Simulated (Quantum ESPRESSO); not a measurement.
# Collinear magnetic orders of TmCd with Quantum ESPRESSO

A self-consistent run ends on one state, which hangs on the start. Several orders of TmCd are started in Quantum ESPRESSO and their energies compared.

Method: PBE with U = 6 eV on Tm f (atomic projectors); plane waves with SSSP 1.3 efficiency PBE potentials, no spin-orbit coupling, in Quantum ESPRESSO 7.5.

## (1) Starting point

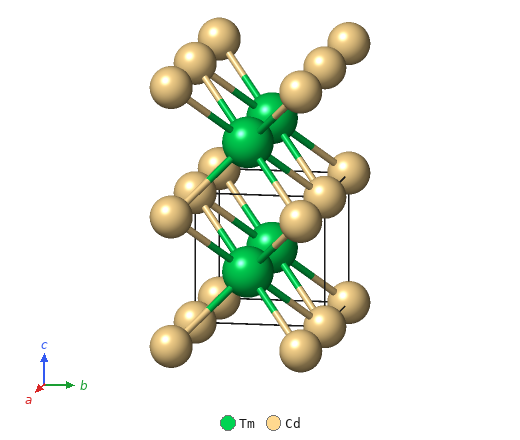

The starting structure, seen slightly off an axis (thulium green, cadmium orange). 2×1×2 cells are drawn. Some periodic images of atoms are drawn too.

As a file:

```cif
data_structure
_symmetry_space_group_name_H-M 'Pm-3m'
_symmetry_Int_Tables_number 221
_cell_length_a 3.6450
_cell_length_b 3.6450
_cell_length_c 3.6450
_cell_angle_alpha 90.000
_cell_angle_beta 90.000
_cell_angle_gamma 90.000
_cell_volume 48.43
loop_
_atom_site_label
_atom_site_type_symbol
_atom_site_symmetry_multiplicity
_atom_site_Wyckoff_symbol
_atom_site_fract_x
_atom_site_fract_y
_atom_site_fract_z
_atom_site_occupancy
Tm1 Tm 1 b 0.50000 0.50000 0.50000 1
Cd1 Cd 1 a 0.00000 0.00000 0.00000 1
```

The cell comes from the Crystallography Open Database.

## (2) Run 1, typed as ferro +

The signs are those of the starting moments on the seeded atoms, the atoms that are given a moment.

pw.in

```
&CONTROL
  calculation = 'scf'
  prefix = 'pwscf'
  outdir = './tmp'
  pseudo_dir = './pseudo'
  disk_io = 'nowf'
  tprnfor = .true.
  tstress = .true.
/
&SYSTEM
  ibrav = 0
  nat = 2
  ntyp = 2
  ecutwfc = 54
  ecutrho = 432
  nbnd = 23
  occupations = 'smearing'
  smearing = 'fd'
  degauss = 0.00367493
  nspin = 2
  starting_magnetization(1) = 0.087
  starting_magnetization(2) = 0
/
&ELECTRONS
  conv_thr = 4d-09
  electron_maxstep = 150
  mixing_beta = 0.3
  mixing_mode = 'TF'
/
ATOMIC_SPECIES
Tm    168.9342 Tm.paw.z_23.atompaw.wentzcovitch.v1.2.upf
Cd    112.4140 Cd.pbe-dn-rrkjus_psl.0.3.1.UPF
CELL_PARAMETERS bohr
   6.8880517243    0.0000000000    0.0000000000
   0.0000000000    6.8880517243    0.0000000000
   0.0000000000    0.0000000000    6.8880517243
ATOMIC_POSITIONS crystal
Tm      0.5000000000    0.5000000000    0.5000000000
Cd      0.0000000000    0.0000000000    0.0000000000
K_POINTS automatic
8 8 8 0 0 0
HUBBARD {atomic}
U Tm-4f 6.0000
```

Run with:

```sh
$ OMP_NUM_THREADS=1 mpirun -n 2 pw.x -nk 2 -in pw.in > pw.out
```

The program printed:

```text
Program PWSCF v.7.5 starts

     file Tm.paw.z_23.atompaw.wentzcovitch.v1.2.upf: wavefunction(s)  6S 0P 5D 0D 4F 0F renormalized
     file Cd.pbe-dn-rrkjus_psl.0.3.1.UPF: wavefunction(s)  4D renormalized
     Message from routine setup:
     using ibrav=0 with symmetry is DISCOURAGED, use correct ibrav instead

     K-points division:     npool     =       2
     Subspace diagonalization in iterative solution of the eigenvalue problem:

     G-vector sticks info
     --------------------
     sticks:   dense  smooth     PW     G-vecs:    dense   smooth      PW
     Sum        1617     805    241                49509    17461    2945

     Using Slab Decomposition

     bravais-lattice index     =            0
     lattice parameter (alat)  =       6.8881  a.u.
     unit-cell volume          =     326.8054 (a.u.)^3
     number of atoms/cell      =            2
     number of atomic types    =            2
     number of electrons       =        35.00
     number of Kohn-Sham states=           23
     kinetic-energy cutoff     =      54.0000  Ry
     charge density cutoff     =     432.0000  Ry
     scf convergence threshold =      4.0E-09
     mixing beta               =       0.3000
     number of iterations used =            8  TF        mixing
     Exchange-correlation= PBE
                           (   1   4   3   4   0   0   0)
     Hubbard projectors: atomic
     Hubbard parameters of DFT+U (Dudarev formulation) in eV:
     U(Tm-4f) =  6.0000

     Internal variables: lda_plus_u =T, lda_plus_u_kind = 0

     Internal variables: orbital_resolved =F, hub_pot_fix =F, apply_U = F

     celldm(1)=   6.888052  celldm(2)=   0.000000  celldm(3)=   0.000000
     celldm(4)=   0.000000  celldm(5)=   0.000000  celldm(6)=   0.000000

     crystal axes: (cart. coord. in units of alat)
               a(1) = (   1.000000   0.000000   0.000000 )
               a(2) = (   0.000000   1.000000   0.000000 )
               a(3) = (   0.000000   0.000000   1.000000 )

     reciprocal axes: (cart. coord. in units 2 pi/alat)
               b(1) = (  1.000000  0.000000  0.000000 )
               b(2) = (  0.000000  1.000000  0.000000 )
               b(3) = (  0.000000  0.000000  1.000000 )

     PseudoPot. # 1 for Tm read from file:
     Tm.paw.z_23.atompaw.wentzcovitch.v1.2.upf
     Pseudo is Projector augmented-wave + core cor, Zval = 23.0
     Generated using ATOMPAW code
     Shape of augmentation charge: BESSEL
     Using radial grid of 1116 points,  8 beta functions with:
                l(1) =   0
                l(2) =   0
                l(3) =   1
                l(4) =   1
                l(5) =   2
                l(6) =   2
                l(7) =   3
                l(8) =   3
     Q(r) pseudized with 0 coefficients

     PseudoPot. # 2 for Cd read from file:
     Cd.pbe-dn-rrkjus_psl.0.3.1.UPF
     Pseudo is Ultrasoft + core correction, Zval = 12.0
     Generated using "atomic" code by A. Dal Corso  v.5.0.99 svn rev. 10869
     Using radial grid of 1239 points,  6 beta functions with:
                l(1) =   0
                l(2) =   0
                l(3) =   1
                l(4) =   1
                l(5) =   2
                l(6) =   2
     Q(r) pseudized with 0 coefficients

     atomic species   valence    mass     pseudopotential
     Tm               23.00   168.93420     Tm( 1.00)
     Cd               12.00   112.41400     Cd( 1.00)

     Starting magnetic structure
     atomic species   magnetization
     Tm              0.087
     Cd              0.000

     48 Sym. Ops., with inversion, found

   Cartesian axes

     site n.     atom                  positions (alat units)
         1        Tm     tau(   1) = (   0.5000000   0.5000000   0.5000000  )
         2        Cd     tau(   2) = (   0.0000000   0.0000000   0.0000000  )

     number of k points=    35  Fermi-Dirac smearing, width (Ry)=  0.0037
                       cart. coord. in units 2pi/alat
        k(    1) = (   0.0000000   0.0000000   0.0000000), wk =   0.0019531
        k(    2) = (   0.0000000   0.0000000   0.1250000), wk =   0.0117188
        k(    3) = (   0.0000000   0.0000000   0.2500000), wk =   0.0117188
        k(    4) = (   0.0000000   0.0000000   0.3750000), wk =   0.0117188
        k(    5) = (   0.0000000   0.0000000  -0.5000000), wk =   0.0058594
        [... 30 further k-points ...]

     Dense  grid:    49509 G-vectors     FFT dimensions: (  45,  45,  45)

     Smooth grid:    17461 G-vectors     FFT dimensions: (  36,  36,  36)

     Generating pointlists ...
     new r_m :   0.3572 (alat units)  2.4607 (a.u.) for type    1
     new r_m :   0.3572 (alat units)  2.4607 (a.u.) for type    2

     Initial potential from superposition of free atoms

     starting charge      34.9908, renormalised to      35.0000

     STARTING HUBBARD OCCUPATIONS:

     =================== HUBBARD OCCUPATIONS ===================
     ------------------------ ATOM    1 ------------------------
     Tr[ns(  1)] (up, down, total) =   7.00000  5.00000 12.00000
     Atomic magnetic moment for atom   1 =   2.00000
     [... lines left out ...]
     Number of occupied Hubbard levels =   12.0000

     Atomic wfc used for Hubbard projectors are NOT orthogonalized

     Starting wfcs are   41 randomized atomic wfcs
     Checking if some PAW data can be deallocated...

     Self-consistent Calculation

     iteration #  1     ecut=    54.00 Ry     beta= 0.30
     Davidson diagonalization with overlap
     ethr =  1.00E-02,  avg # of iterations =  2.4

     =================== HUBBARD OCCUPATIONS ===================
     ------------------------ ATOM    1 ------------------------
     Tr[ns(  1)] (up, down, total) =   7.00407  6.99952 14.00359
     Atomic magnetic moment for atom   1 =   0.00455
     [... lines left out ...]
     Number of occupied Hubbard levels =   14.0036

     total energy              =   -1067.90683700 Ry
     estimated scf accuracy    <       1.65775824 Ry

     total magnetization       =     0.19 Bohr mag/cell
     absolute magnetization    =     0.19 Bohr mag/cell

     iteration #  2     ecut=    54.00 Ry     beta= 0.30
     Davidson diagonalization with overlap
     ethr =  4.74E-03,  avg # of iterations =  2.0

     total energy              =   -1067.65046505 Ry
     estimated scf accuracy    <       4.68969960 Ry

     total magnetization       =     3.24 Bohr mag/cell
     absolute magnetization    =     3.31 Bohr mag/cell

     iteration #  3     ecut=    54.00 Ry     beta= 0.30
     Davidson diagonalization with overlap
     ethr =  4.74E-03,  avg # of iterations =  2.0

     total energy              =   -1068.32613058 Ry
     estimated scf accuracy    <       0.91287107 Ry

     total magnetization       =     0.16 Bohr mag/cell
     absolute magnetization    =     0.17 Bohr mag/cell

     [... further iterations left out ...]

     iteration # 20     ecut=    54.00 Ry     beta= 0.30
     Davidson diagonalization with overlap
     ethr =  6.89E-10,  avg # of iterations =  1.6

     total energy              =   -1068.47256066 Ry
     estimated scf accuracy    <       0.00000003 Ry

     total magnetization       =     1.43 Bohr mag/cell
     absolute magnetization    =     1.43 Bohr mag/cell

     iteration # 21     ecut=    54.00 Ry     beta= 0.30
     Davidson diagonalization with overlap
     ethr =  9.51E-11,  avg # of iterations =  3.2

     total energy              =   -1068.47256067 Ry
     estimated scf accuracy    <       0.00000016 Ry

     total magnetization       =     1.43 Bohr mag/cell
     absolute magnetization    =     1.43 Bohr mag/cell

     iteration # 22     ecut=    54.00 Ry     beta= 0.30
     Davidson diagonalization with overlap
     ethr =  9.51E-11,  avg # of iterations =  1.0

     total energy              =   -1068.47256068 Ry
     estimated scf accuracy    <       0.00000001 Ry

     total magnetization       =     1.43 Bohr mag/cell
     absolute magnetization    =     1.43 Bohr mag/cell

     iteration # 23     ecut=    54.00 Ry     beta= 0.30
     Davidson diagonalization with overlap
     ethr =  3.65E-11,  avg # of iterations =  1.4

     Magnetic moment per site  (integrated on atomic sphere of radius R)
     atom   1 (R=0.357)  charge= 21.1499  magn=  1.4127
     atom   2 (R=0.357)  charge= 11.0277  magn=  0.0025

     End of self-consistent calculation

     =================== HUBBARD OCCUPATIONS ===================
     ------------------------ ATOM    1 ------------------------
     Tr[ns(  1)] (up, down, total) =   6.99042  5.60889 12.59931
     Atomic magnetic moment for atom   1 =   1.38153
     [... lines left out ...]
     Number of occupied Hubbard levels =   12.5993

     [... lines left out ...]
     the Fermi energy is    13.4912 ev

!    total energy              =   -1068.47256068 Ry
     estimated scf accuracy    <          7.2E-10 Ry
     smearing contrib. (-TS)   =      -0.00597258 Ry
     internal energy E=F+TS    =   -1068.46658810 Ry

     The total energy is F=E-TS. E is the sum of the following terms:
     one-electron contribution =    -331.12045406 Ry
     hartree contribution      =     170.12364654 Ry
     xc contribution           =     -78.56999728 Ry
     ewald contribution        =    -341.48551046 Ry
     Hubbard energy            =       0.16922064 Ry
     one-center paw contrib.   =    -487.58349349 Ry

     total magnetization       =     1.43 Bohr mag/cell
     absolute magnetization    =     1.43 Bohr mag/cell

     convergence has been achieved in  23 iterations

     Forces acting on atoms (cartesian axes, Ry/au):

     atom    1 type  1   force =     0.00000000    0.00000000    0.00000000
     atom    2 type  2   force =     0.00000000    0.00000000    0.00000000

     Total force =     0.000000     Total SCF correction =     0.000000

     Computing stress (Cartesian axis) and pressure

          total   stress  (Ry/bohr**3)                   (kbar)     P=       64.85
   0.00044082   0.00000000   0.00000000           64.85        0.00        0.00
   0.00000000   0.00044082   0.00000000            0.00       64.85        0.00
   0.00000000   0.00000000   0.00044082            0.00        0.00       64.85

=------------------------------------------------------------------------------=
   JOB DONE.
=------------------------------------------------------------------------------=
```

Elapsed: 100 s, on 2 MPI ranks of Arm Neoverse V2, shared host; peak memory 0.66 GiB; 3.3 min of CPU time.

Spin moment in the atom's sphere by atom:

```tsv
atom	spin moment in the atom's sphere (μB)
Tm1	1.41
Cd2	0.00
```

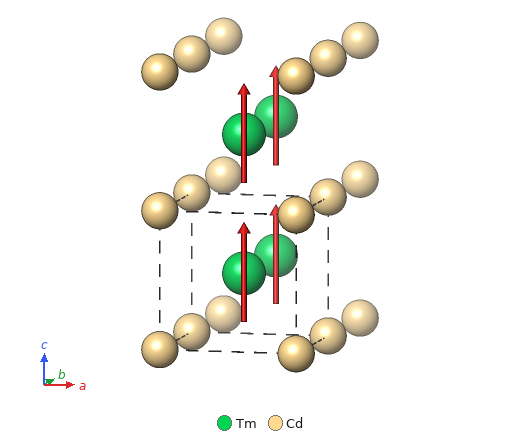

Spin moment in the atom's sphere as arrows, the longest 1.41 μB. Up and down stand for the sign. Arrows give size and sign along the axis of quantisation, drawn up and down the page. 1×2×2 cells are drawn. Some periodic images of atoms are drawn too.

Read from the output:

```
smearing term TS       : 0.08126 eV
pressure               : 6.485 GPa
magnetization          : 1.426 μB
absolute magnetization : 1.435 μB
final state            : ferromagnetic
```

[end of part 1 of 2]

[Logs and program files are shortened in this print: banners, set-up blocks, solver, clock and traceback lines can be left out without a mark of their own.]

[Logs are printed without paths, hosts, clocks, repeated set-up lines and the standing remarks that a program may print on its own settings, such as how far it seeks lower states.]

[Hosts, paths, dates, database ids (printed as entryN), source tags and the programs' standing remarks are cut or masked in the printed files.]

[Where a cell is said to come from a database of computed structures, the database is the Materials Project.]
